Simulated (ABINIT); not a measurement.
# LiCl: electron bands

LiCl in the cubic space group Fm3̄m; a = 5.143 Å. The bands below were computed with PBE in ABINIT (a plane-wave cutoff of 898 eV). Dots are the computed points. Zero is the top of the valence band.

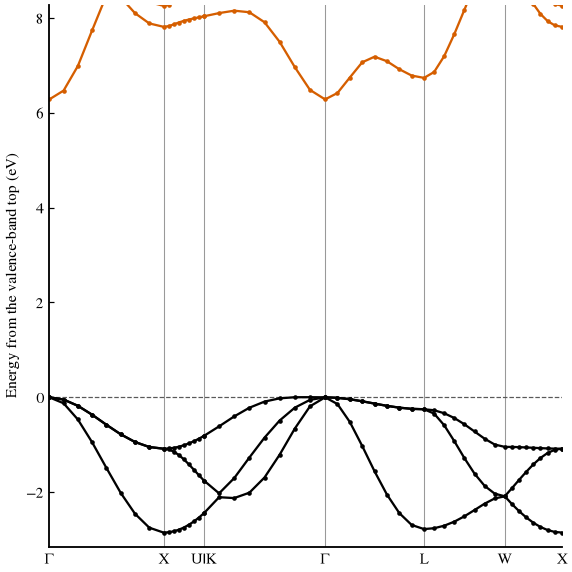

On the lines shown, the highest filled state is between Γ and K (about 13 % of the way from Γ), the lowest empty one at Γ. The gap is 6.28 eV, only 2 meV less than the smallest vertical one. The uppermost set of filled bands, three in number, spans 2.9 eV on these lines. PBE as a rule gives too small a gap, so the measured one is probably larger.

| point | highest filled (eV) | lowest empty (eV) | difference (eV) |
| --- | --- | --- | --- |
| Γ | 0.00 | 6.28 | 6.28 |
| X | −1.09 | 7.81 | 8.90 |
| U | −0.82 | 8.04 | 8.85 |
| K | −0.82 | 8.04 | 8.85 |
| L | −0.25 | 6.74 | 6.99 |
| W | −1.05 | 9.46 | 10.50 |

Some of these levels lie outside the frame of the plot.

Measured cost of this study's runs, whether or not they are used above (ABINIT, PBE, LiCl, 2 atoms, cutoff 33 Ha), all on 4 MPI ranks of Intel Xeon Platinum 8375C at 2.90GHz (Ice Lake), shared host:

| run | k-mesh | wall time |
| --- | --- | --- |
| SCF | 8×8×8 | 6.2 s |
| bands | – | 5.6 s |

Each time is that of one step. Some steps read the files of earlier runs, which need not all be listed here.
